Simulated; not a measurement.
# Angle-resolved view of monolayer ZrS3, part 3 of 3

How far below the vacuum do the levels of monolayer ZrS3 lie, and where along the normal do they sit?

DFT, PBEsol, plane-wave PAW, default files, scalar-relativistic.

So far: The starting structure; Relaxation; Bands by layer.

### 3. Bands by layer (continued)

The intensity has structure finer than the step of the table below, so its rows give means over 2 eV, whole bins alone (the curve runs from -28.6 to 1.38 eV). Peaks (eV: height): S K-beta -3.8: 91.0, -1.0: 99.9; S K-beta, E along x -3.9: 78.3; S K-beta, E along y -3.7: 102, -1.6: 116; S K-beta, E along z -3.1: 99.3, -0.9: 150; S L2,3 -14.6: 79.3, -11.6: 100.0, -3.7: 18.2.

Shapes are the site's partial DOS without matrix elements, which overweights lines from ligand s bands. Table of intensity by emission energy less the core level's binding energy, zero at the valence-band maximum; means over each step; values in % of the unpolarised maximum:

| emission energy less the core level's binding energy (eV) | S K-beta | S K-beta, E along x | S K-beta, E along y | S K-beta, E along z | S L2,3 | Zr L-beta2 |
| --- | --- | --- | --- | --- | --- | --- |
| -26 | 0.937 | 0.896 | 1.01 | 0.907 | 1.28 | 0.759 |
| -24 | 0.432 | 0.470 | 0.431 | 0.396 | 0.859 | 0.799 |
| -22 | 0.335 | 0.427 | 0.296 | 0.283 | 1.08 | 0.990 |
| -20 | 0.392 | 0.580 | 0.302 | 0.294 | 1.80 | 1.40 |
| -18 | 0.604 | 1.09 | 0.365 | 0.359 | 4.06 | 2.34 |
| -16 | 1.73 | 4.15 | 0.518 | 0.521 | 22.6 | 5.44 |
| -14 | 3.07 | 7.60 | 0.800 | 0.816 | 52.3 | 10.2 |
| -12 | 2.89 | 5.85 | 1.40 | 1.41 | 77.6 | 17.6 |
| -10 | 3.92 | 7.99 | 1.85 | 1.91 | 68.2 | 16.4 |
| -8 | 4.22 | 5.55 | 3.64 | 3.46 | 8.13 | 11.8 |
| -6 | 24.6 | 35.0 | 20.8 | 18.1 | 6.89 | 29.4 |
| -4 | 79.7 | 70.5 | 86.2 | 82.4 | 14.5 | 83.3 |
| -2 | 84.2 | 53.4 | 99.9 | 99.4 | 5.84 | 97.8 |
| 0 | 43.4 | 17.8 | 51.3 | 61.1 | 2.23 | 55.0 |

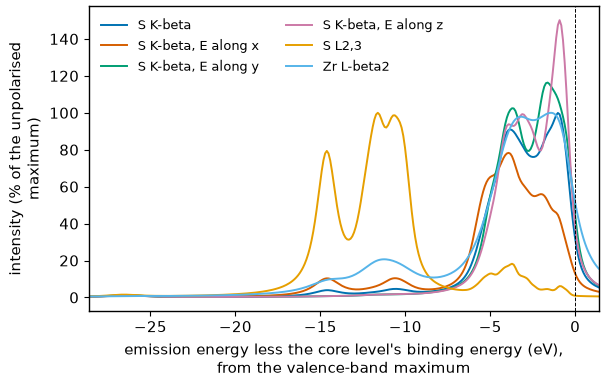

Intensity against emission energy less the core level's binding energy.

Window up to 3.3 eV. Shell moments, by row:

| element | shell | occupied states an atom | centre of occupied part (eV) | rms width of occupied part (eV) | centre up to the window's top (eV) | rms width up to the window's top (eV) |
| --- | --- | --- | --- | --- | --- | --- |
| S | 3s | 1.75 | -11.55 | 3.252 | -11.12 | 4.025 |
| S | 3p | 4.363 | -3.312 | 3.207 | -2.797 | 3.462 |
| Zr | 5s | 0.5416 | -9.144 | 5.255 | -8.303 | 5.901 |
| Zr | 4p | 5.844 | -26.53 | 0.1469 | -26.53 | 0.1469 |
| Zr | 5p* | 0.3595 | -4.74 | 4.209 | -1.669 | 4.85 |
| Zr | 4d | 2.901 | -3.998 | 3.746 | -1.142 | 4.34 |

Shapes are the site's partial DOS without matrix elements, which overweights lines from ligand s bands. Emission peaks, by row:

| line | energy (eV) | height (%) |
| --- | --- | --- |
| S K-beta | -3.843 | 91.01 |
| S K-beta | -0.9929 | 100 |
| S K-beta, E along x | -14.59 | 10.35 |
| S K-beta, E along x | -10.59 | 10.42 |
| S K-beta, E along x | -3.943 | 78.32 |
| S K-beta, E along x | -1.993 | 55.98 |
| S K-beta, E along y | -3.693 | 102.6 |
| S K-beta, E along y | -1.643 | 116.4 |
| S K-beta, E along z | -3.893 | 93.82 |
| S K-beta, E along z | -3.093 | 99.34 |
| S K-beta, E along z | -0.8929 | 150.2 |
| S L2,3 | -14.64 | 79.35 |
| S L2,3 | -11.64 | 100 |
| S L2,3 | -10.64 | 98.75 |
| S L2,3 | -4.943 | 13.02 |
| S L2,3 | -3.693 | 18.27 |
| S L2,3 | -0.8929 | 6.204 |
| Zr L-beta2 | -11.24 | 20.66 |
| Zr L-beta2 | -3.193 | 97.91 |
| Zr L-beta2 | -1.443 | 100 |

Recipe: projected DOS times atomic cross section and asymmetry factor (linear light, 30° from the polarisation), occupied states only, Fermi edge at 20 K, a Lorentzian width of 0.1 eV growing by 0.08 eV per eV of binding energy, and a resolution of 0.35 eV. Each atom is damped by exp[−depth/(λ cos θ)], θ = 0° from the normal, λ from the universal curve. Curves are cut 10 eV under the photon energy, above any shell that the free atom's threshold puts out of reach, or at the lower edge of the window: 28.6 eV at 100 eV, 28.6 eV at 900 eV, 28.6 eV at 1486.7 eV and 28.6 eV at 8047.8 eV. A star in tables and legends marks shells that hold the states left over by the projection (0.8 % of the filled ones), a stand-in for orbitals that the files don't project on. Matrix elements of the solid and inelastic losses aren't modelled, nor non-dipole terms, which matter above 3 keV.

How the area divides among the shells (%):

| shell | 100 eV | 900 eV | 1486.7 eV | 8047.8 eV |
| --- | --- | --- | --- | --- |
| S 3s | 27.7 | 24.0 | 25.5 | 33.9 |
| S 3p | 64.9 | 19.3 | 12.5 | 2.7 |
| Zr 5s | 0.4 | 0.5 | 0.6 | 1.8 |
| Zr 4p | 6.0 | 47.3 | 54.9 | 60.3 |
| Zr 4d | 1.0 | 8.8 | 6.3 | 1.2 |

Cross sections used, in Mb an electron:

| shell | 100 eV | 900 eV | 1486.7 eV | 8047.8 eV |
| --- | --- | --- | --- | --- |
| S 3s | 0.12 | 0.0028 | 9.8e-4 | 1.5e-5 |
| S 3p | 0.13 | 0.0011 | 2.5e-4 | 8.4e-7 |
| Zr 5s | 0.016 | 5.4e-4 | 2.2e-4 | 7.7e-6 |
| Zr 4p | 0.067 | 0.0062 | 0.0024 | 3.5e-5 |
| Zr 4d | 0.029 | 0.0023 | 5.6e-4 | 1.5e-6 |

Regions along c: top from 11.9 to 17.4 Å, middle from 9.0 to 11.9 Å. The top region's edge passes close to a layer, so the weights are only a guide.

States with weight above 0.08 nearest the zero at X of the zone, within the window kept, -6.0 to 3.6 eV (levels that the program groups as degenerate share a row):

| E (eV) | weight, total | weight, top | weight, middle |
| --- | --- | --- | --- |
| -1.74 | 1.00 | 0.23 | 0.54 |
| -1.73 | 1.00 | 0.23 | 0.54 |
| -0.78 | 1.00 | 0.37 | 0.25 |
| -0.78 | 1.00 | 0.37 | 0.25 |
| -0.25 | 1.00 | 0.34 | 0.32 |
| -0.25 | 1.00 | 0.34 | 0.32 |
| 1.25 | 1.00 | 0.40 | 0.20 |
| 1.26 | 1.00 | 0.40 | 0.20 |
| 1.55 | 1.00 | 0.29 | 0.41 |
| 1.55 | 1.00 | 0.29 | 0.41 |

States with weight above 0.08 nearest the zero at Γ of the zone, within the window kept, -6.0 to 3.6 eV (levels that the program groups as degenerate share a row):

| E (eV) | weight, total | weight, top | weight, middle |
| --- | --- | --- | --- |
| -2.02 | 1.00 | 0.13 | 0.74 |
| -1.27 | 1.00 | 0.23 | 0.55 |
| -0.64 | 1.00 | 0.36 | 0.28 |
| -0.52 | 1.00 | 0.40 | 0.19 |
| -0.44 | 1.00 | 0.46 | 0.08 |
| -0.38 | 1.00 | 0.43 | 0.14 |
| -0.17 | 1.00 | 0.14 | 0.71 |
| -0.09 | 1.00 | 0.09 | 0.83 |
| 0.90 | 1.00 | 0.25 | 0.49 |
| 1.49 | 1.00 | 0.26 | 0.47 |

States with weight above 0.08 nearest the zero at Y of the zone, within the window kept, -6.0 to 3.6 eV (levels that the program groups as degenerate share a row):

| E (eV) | weight, total | weight, top | weight, middle |
| --- | --- | --- | --- |
| -5.49 | 2.00 | 0.90 | 0.20 |
| -4.93 | 2.00 | 0.91 | 0.19 |
| -4.02 | 2.00 | 0.51 | 0.97 |
| -3.12 | 2.00 | 0.61 | 0.77 |
| -3.05 | 2.00 | 0.20 | 1.59 |
| -1.90 | 2.00 | 0.88 | 0.24 |
| -1.70 | 2.00 | 0.23 | 1.54 |
| -0.88 | 2.00 | 0.71 | 0.58 |
| 3.30 | 2.00 | 0.54 | 0.91 |

States with weight above 0.08 nearest the zero at S of the zone, within the window kept, -6.0 to 3.6 eV (levels that the program groups as degenerate share a row):

| E (eV) | weight, total | weight, top | weight, middle |
| --- | --- | --- | --- |
| -5.19 | 2.00 | 0.47 | 1.06 |
| -3.93 | 2.00 | 0.64 | 0.71 |
| -3.46 | 2.00 | 0.64 | 0.71 |
| -3.19 | 2.00 | 0.92 | 0.15 |
| -2.79 | 2.00 | 0.98 | 0.04 |
| -2.11 | 2.00 | 0.25 | 1.50 |
| -1.66 | 2.00 | 0.47 | 1.06 |
| -1.11 | 2.00 | 0.66 | 0.67 |
| 1.51 | 2.00 | 0.93 | 0.13 |
| 3.23 | 2.00 | 0.47 | 1.06 |

The largest force component on a free atom is 0.082 eV/Å. The relaxation held a dispersion term that this run leaves out, so the two needn't agree; the term doesn't enter the levels.

### 4. What came out

- ionisation potential: 5.87 eV
- electron affinity (Kohn–Sham): 4.97 eV

The valence top of monolayer ZrS3 lies 5.87 eV below the vacuum and the lowest empty level 4.97 eV. The gap on the path is indirect, from a point between X and Γ to Γ. At 1486.7 eV the valence spectrum has its highest listed peaks within 13 eV at 0.9 eV (S 3p), 3.9 eV (S 3p), 10.7 eV (S 3s) and 11.6 eV (S 3s), and the deeper Zr 4p line at 26.5 eV is higher still (without the spin–orbit splitting that a measurement shows). The shell named is the one with most of the intensity, cross sections included, not always the one with most states there. In the main run, from 1486.7 eV towards hard X-rays the S 3s share grows by 8 points, as its cross section falls more slowly with photon energy than those of the shells it gains on. The structure comes from a computed Materials Project entry, not from a measurement. The affinity uses the Kohn–Sham gap, which is too small, so the true affinity is lower and the true ionisation potential usually higher.

Wall times of the underlying runs (ZrS3, 8 atoms, cutoff 420 eV), all on 2 threads of Arm Neoverse V1, shared host:

| run | level | k-mesh | wall time |
| --- | --- | --- | --- |
| cell relaxation | PBEsol+D3(BJ) | 4×6×1 | 43 s |
| SCF, states at listed k-points, fields at the nuclei and DOS | PBEsol | 6×8×1 | 31 s |

[Hosts, paths, dates, database ids (printed as entryN), source tags and the programs' standing remarks are cut or masked in the printed files.]

[Maps of the electrostatic potential energy from the program leave out the sawtooth potential of an applied field or a dipole correction, so their vacuum need not be flat; work functions include it.]
